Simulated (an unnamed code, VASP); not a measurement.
# Cross-check of CaC2 between VASP and the unnamed code

One calculation is typed for both programs; each brings its own data sets and cutoff. How far apart do they land?

Calculated with the unnamed code; plane waves, with VASP 6.6.1 beside it; single point at r2SCAN.

### 1. Set-up

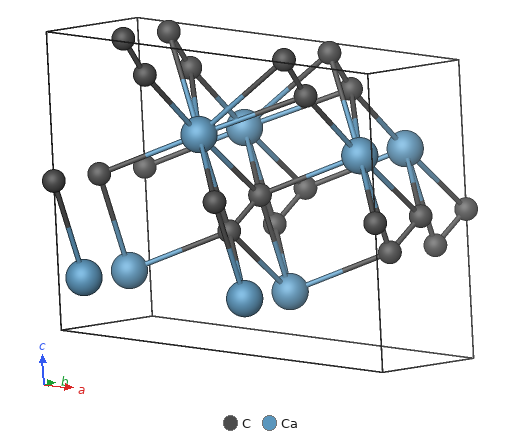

Start, viewed slightly off an axis; carbon dark grey, calcium blue. Some periodic images of atoms are drawn too.

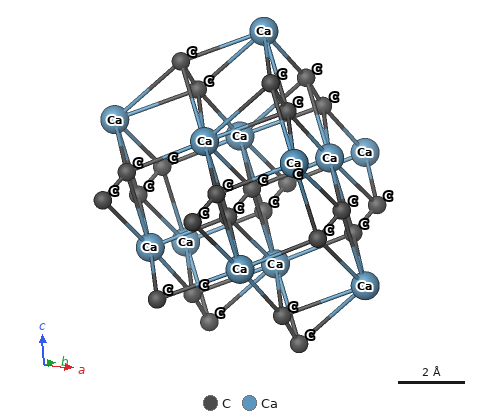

The atoms within 5 Å of the centre.

### 2. VASP: single point, r2SCAN

A single point gives forces, pressure and levels at one fixed geometry, so differences don't come from the geometry; what else differs is listed under the comparison.

Lines of VASP's logs that name or quote its potential files are left out.

INCAR reads:

```
SYSTEM = CaC2
PREC = Accurate
ENCUT = 400
EDIFF = 1E-05
NELM = 100
ISMEAR = 0
SIGMA = 0.05
LREAL = Auto
ALGO = Normal
METAGGA = R2SCAN
LASPH = .TRUE.
NBANDS = 96
LWAVE = .FALSE.
LCHARG = .FALSE.
KPAR = 2
NCORE = 4
ICORELEVEL = 1
```

POSCAR reads:

```
CaC2
1.0
    7.1577978666     -3.8305872500      0.0000000000
    7.1577978666      3.8305872500      0.0000000000
   -2.1642492833      0.0000000000      7.0929296546
C Ca C
1 8 15
Direct
    0.0396112150      0.0396112150      0.5643075300
    0.3987046650      0.3987046650      0.7535103500
    0.3987046650      0.8987046650      0.7535103500
    0.8987046650      0.3987046650      0.7535103500
    0.8987046650      0.8987046650      0.7535103500
    0.1012953350      0.1012953350      0.2464896500
    0.1012953350      0.6012953350      0.2464896500
    0.6012953350      0.1012953350      0.2464896500
    0.6012953350      0.6012953350      0.2464896500
    0.0396112150      0.5396112150      0.5643075300
    0.5396112150      0.0396112150      0.5643075300
    0.5396112150      0.5396112150      0.5643075300
    0.4603887850      0.4603887850      0.4356924700
    0.4603887850      0.9603887850      0.4356924700
    0.9603887850      0.4603887850      0.4356924700
    0.9603887850      0.9603887850      0.4356924700
    0.2259289450      0.2259289450      0.0582502100
    0.2259289450      0.7259289450      0.0582502100
    0.7259289450      0.2259289450      0.0582502100
    0.7259289450      0.7259289450      0.0582502100
    0.2740710550      0.2740710550      0.9417497900
    0.2740710550      0.7740710550      0.9417497900
    0.7740710550      0.2740710550      0.9417497900
    0.7740710550      0.7740710550      0.9417497900
```

KPOINTS reads:

```
Automatic mesh
0
Gamma
3 3 2
0 0 0
```

The projector-augmented-wave data sets are C, Ca_sv and C (PBE family, release 64).

On the command line:

```
> mpirun -np 8 vasp_std
```

Numbers of over 12 decimals in the logs are rounded to 6 here.

Log:

```text
[banner, memory and clock lines left out]
running    8 mpi-ranks, on    1 nodes
 distrk:  each k-point on    4 cores,    2 groups
 distr:  one band on    4 cores,    1 groups

 POSCAR found type information on POSCAR C CaC
 POSCAR found :  3 types and      24 ions
|                                                                             |
|               ----> ADVICE to this user running VASP <----                  |
|                                                                             |
|     You enforced a specific xc type in the INCAR file but a different       |
|     [... a line on the potential file left out ...]
|     I HOPE YOU KNOW WHAT YOU ARE DOING!                                     |
|                                                                             |

 LDA part: xc-table for (None), standard interpolation
 POSCAR, INCAR and KPOINTS ok, starting setup
 FFT: planning ... GRIDC
 FFT: planning ... GRID_SOFT
 FFT: planning ... GRID
 WAVECAR not read
 entering main loop
       N       E                     dE             d eps       ncg     rms          rms(c)
DAV:   1     0.114552234372E+04    0.11455E+04   -0.61408E+04  1536   0.121E+03
DAV:   2    -0.152036534014E+03   -0.12976E+04   -0.12428E+04  1824   0.387E+02
DAV:   3    -0.257082744355E+03   -0.10505E+03   -0.10410E+03  2056   0.991E+01
DAV:   4    -0.264628744360E+03   -0.75460E+01   -0.75225E+01  2672   0.240E+01
DAV:   5    -0.265200131852E+03   -0.57139E+00   -0.57113E+00  2304   0.433E+00    0.235E+01
DAV:   6    -0.220137900060E+03    0.45062E+02   -0.38419E+01  1904   0.212E+01    0.132E+01
DAV:   7    -0.218750084813E+03    0.13878E+01   -0.17477E+01  1928   0.924E+00    0.595E+00
DAV:   8    -0.218873285455E+03   -0.12320E+00   -0.19686E+00  1936   0.365E+00    0.173E+00
DAV:   9    -0.218828982863E+03    0.44303E-01   -0.35264E-01  1872   0.146E+00    0.330E-01
DAV:  10    -0.218832994802E+03   -0.40119E-02   -0.42114E-02  2560   0.421E-01    0.255E-01
DAV:  11    -0.218833042412E+03   -0.47610E-04   -0.48847E-03  1968   0.162E-01    0.856E-02
DAV:  12    -0.218833450100E+03   -0.40769E-03   -0.78653E-04  1696   0.925E-02    0.323E-02
DAV:  13    -0.218833458185E+03   -0.80842E-05   -0.10023E-04  1744   0.315E-02    0.101E-02
DAV:  14    -0.218833461805E+03   -0.36208E-05   -0.77136E-06  1064   0.980E-03
   1 F= -.21883346E+03 E0= -.21883346E+03  d E =-.344317E-24
```

Hardware: 8 MPI ranks of Intel Xeon 6975P-C (Granite Rapids), shared host.

OUTCAR, selected parts (step 2):

```text
ion  position               nearest neighbor table
   1  0.040  0.040  0.564-  16 1.25   4 2.61   3 2.61
   2  0.399  0.399  0.754-  21 2.57  11 2.61  10 2.61
   3  0.399  0.899  0.754-  22 2.57  12 2.61   1 2.61
   4  0.899  0.399  0.754-  23 2.57  12 2.61   1 2.61
   5  0.899  0.899  0.754-  24 2.57  11 2.61  10 2.61
   6  0.101  0.101  0.246-  17 2.57  15 2.61  14 2.61
   7  0.101  0.601  0.246-  18 2.57  16 2.61  13 2.61
   8  0.601  0.101  0.246-  19 2.57  16 2.61  13 2.61
   9  0.601  0.601  0.246-  20 2.57  15 2.61  14 2.61
  10  0.040  0.540  0.564-  15 1.25   5 2.61   2 2.61
  11  0.540  0.040  0.564-  14 1.25   5 2.61   2 2.61
  12  0.540  0.540  0.564-  13 1.25   4 2.61   3 2.61
  13  0.460  0.460  0.436-  12 1.25   8 2.61   7 2.61
  14  0.460  0.960  0.436-  11 1.25   9 2.61   6 2.61
  15  0.960  0.460  0.436-  10 1.25   9 2.61   6 2.61
  16  0.960  0.960  0.436-   1 1.25   7 2.61   8 2.61
  17  0.226  0.226  0.058-  21 1.25   6 2.57
  18  0.226  0.726  0.058-  22 1.25   7 2.57
  19  0.726  0.226  0.058-  23 1.25   8 2.57
  20  0.726  0.726  0.058-  24 1.25   9 2.57
  21  0.274  0.274  0.942-  17 1.25   2 2.57
  22  0.274  0.774  0.942-  18 1.25   3 2.57
  23  0.774  0.274  0.942-  19 1.25   4 2.57
  24  0.774  0.774  0.942-  20 1.25   5 2.57

  LATTYP: Found a base centered monoclinic cell.
 ALAT       =    14.3155957332
 B/A-ratio  =     0.5351628142
 C/A-ratio  =     0.5180202683
 COS(beta)  =    -0.2918442252

 Subroutine GETGRP returns: Found  2 space group operations
 (whereof  2 operations were pure point group operations)

The static configuration has the point symmetry C_1h.

 Found      8 irreducible k-points:

   k-points           NKPTS =      8   k-points in BZ     NKDIM =      8   number of bands    NBANDS=     96

   dimension x,y,z NGX =    54 NGY =   54 NGZ =   48
   dimension x,y,z NGXF=   108 NGYF=  108 NGZF=   96

   ENCUT  =  400.0 eV  29.40 Ry    5.42 a.u.  13.24 13.24 12.09*2*pi/ulx,y,z

   NELECT =     144.0000    total number of electrons

 k-points in reciprocal lattice and weights: Automatic mesh
   0.00000000  0.00000000  0.00000000       0.056
   0.33333333  0.00000000 -0.00000000       0.222
   0.33333333  0.33333333 -0.00000000       0.111
  -0.33333333  0.33333333  0.00000000       0.111
   0.00000000  0.00000000  0.50000000       0.056
   0.33333333  0.00000000  0.50000000       0.222
   0.33333333  0.33333333  0.50000000       0.111
  -0.33333333  0.33333333  0.50000000       0.111

 the core state eigenenergies are
   1-  1s   -271.1075
   2-  1s  -3980.6084  2s   -417.3076  2p   -338.0500
   3-  1s  -3980.6084  2s   -417.3076  2p   -338.0500
   4-  1s  -3980.6084  2s   -417.3076  2p   -338.0500
   5-  1s  -3980.6084  2s   -417.3076  2p   -338.0499
   6-  1s  -3980.6084  2s   -417.3076  2p   -338.0500
   7-  1s  -3980.6084  2s   -417.3076  2p   -338.0500
   8-  1s  -3980.6084  2s   -417.3076  2p   -338.0500
   9-  1s  -3980.6085  2s   -417.3077  2p   -338.0501
  10-  1s   -271.1075
  11-  1s   -271.1075
  12-  1s   -271.1075
  13-  1s   -271.1075
  14-  1s   -271.1075
  15-  1s   -271.1075
  16-  1s   -271.1075
  17-  1s   -271.1743
  18-  1s   -271.1743
  19-  1s   -271.1743
  20-  1s   -271.1743
  21-  1s   -271.1743
  22-  1s   -271.1743
  23-  1s   -271.1743
  24-  1s   -271.1743

 E-fermi :   0.8813

 k-point     1 :       0.0000    0.0000    0.0000
  band No.  band energies     occupation
    ...
     68       0.1200      2.00000
     69       0.3059      2.00000
     70       0.3059      2.00000
     71       0.3627      2.00000
     72       0.4482      2.00000
     73       4.1303      0.00000
     74       4.1875      0.00000
     75       4.1875      0.00000
     76       4.7556      0.00000
     77       4.7556      0.00000
    ...

 k-point     2 :       0.3333    0.0000   -0.0000
  band No.  band energies     occupation
    ...
     68       0.1526      2.00000
     69       0.2560      2.00000
     70       0.2776      2.00000
     71       0.4487      2.00000
     72       0.5075      2.00000
     73       4.2659      0.00000
     74       4.3626      0.00000
     75       4.5608      0.00000
     76       4.9714      0.00000
     77       5.1620      0.00000
    ...

 k-point     3 :       0.3333    0.3333   -0.0000
  band No.  band energies     occupation
    ...
     68       0.2109      2.00000
     69       0.3674      2.00000
     70       0.3674      2.00000
     71       0.3898      2.00000
     72       0.4847      2.00000
     73       4.6447      0.00000
     74       4.7136      0.00000
     75       4.7136      0.00000
     76       5.1009      0.00000
     77       5.1009      0.00000
    ...

  Total       -1.1643094     -1.7119175     -1.5481561      0.0000000      0.0000000     -0.1627744
  in kB       -4.7959931     -7.0516862     -6.3771245      0.0000000      0.0000000     -0.6704961
  external PRESSURE =      -6.0749346 kB  Pullay stress =       0.0000000 kB

  energy-cutoff  :      400.00
  volume of cell :      388.96
      direct lattice vectors                 reciprocal lattice vectors
     7.157797867 -3.830587250  0.000000000     0.069853887 -0.130528289  0.021314355
     7.157797867  3.830587250  0.000000000     0.069853887  0.130528289  0.021314355
    -2.164249283  0.000000000  7.092929655     0.000000000  0.000000000  0.140985467

 POSITION                                       TOTAL-FORCE (eV/Angst)
 -----------------------------------------------------------------------------------
     -0.65424      0.00000      4.00259         0.014393      0.000000      0.020350
      4.07691      0.00000      5.34460        -0.007314      0.000000     -0.006020
      7.65581      1.91529      5.34460        -0.007359     -0.000010     -0.005969
      7.65581     -1.91529      5.34460        -0.007359      0.000010     -0.005969
     11.23471      0.00000      5.34460        -0.007319      0.000000     -0.006017
      0.91664      0.00000      1.74833         0.007334      0.000000      0.005988
      4.49554      1.91529      1.74833         0.007333     -0.000014      0.005990
      4.49554     -1.91529      1.74833         0.007333      0.000014      0.005990
      8.07444      0.00000      1.74833         0.007389      0.000000      0.006011
      2.92465      1.91529      4.00259         0.014338      0.000000      0.020290
      2.92465     -1.91529      4.00259         0.014338     -0.000000      0.020290
      6.50355      0.00000      4.00259         0.014379      0.000000      0.020329
      5.64779      0.00000      3.09034        -0.014383      0.000000     -0.020333
      9.22669      1.91529      3.09034        -0.014345     -0.000002     -0.020290
      9.22669     -1.91529      3.09034        -0.014345      0.000002     -0.020290
     12.80559      0.00000      3.09034        -0.014404      0.000000     -0.020348
      3.10824      0.00000      0.41316        -0.016559      0.000000      0.018687
      6.68714      1.91529      0.41316        -0.016600      0.000004      0.018722
      6.68714     -1.91529      0.41316        -0.016600     -0.000004      0.018722
     10.26604      0.00000      0.41316        -0.016590      0.000000      0.018725
      1.88531      0.00000      6.67977         0.016554      0.000000     -0.018698
      5.46421      1.91529      6.67977         0.016595      0.000003     -0.018721
      5.46421     -1.91529      6.67977         0.016595     -0.000003     -0.018721
      9.04311      0.00000      6.67977         0.016592      0.000000     -0.018718
 -----------------------------------------------------------------------------------
    total drift:                                0.000086     -0.000000      0.000006

  FREE ENERGIE OF THE ION-ELECTRON SYSTEM (eV)
  ---------------------------------------------------
  free  energy   TOTEN  =      -218.8334618053 eV

  energy  without entropy=     -218.8334618053  energy(sigma->0) =     -218.83346181

[... 3 further parts left out ...]
```

The run ends at a pressure of -0.61 GPa, with forces up to 0.025 eV/Å.

(Continued in part 2 of 2.)

[Lines on the potential files, build, host, timing and source positions are cut from VASP's logs without a mark.]

[Logs are printed without paths, hosts, clocks, repeated set-up lines and the standing remarks that a program may print on its own settings, such as how far it seeks lower states.]

[Hosts, paths, dates, database ids (printed as entryN), source tags and the programs' standing remarks are cut or masked in the printed files.]
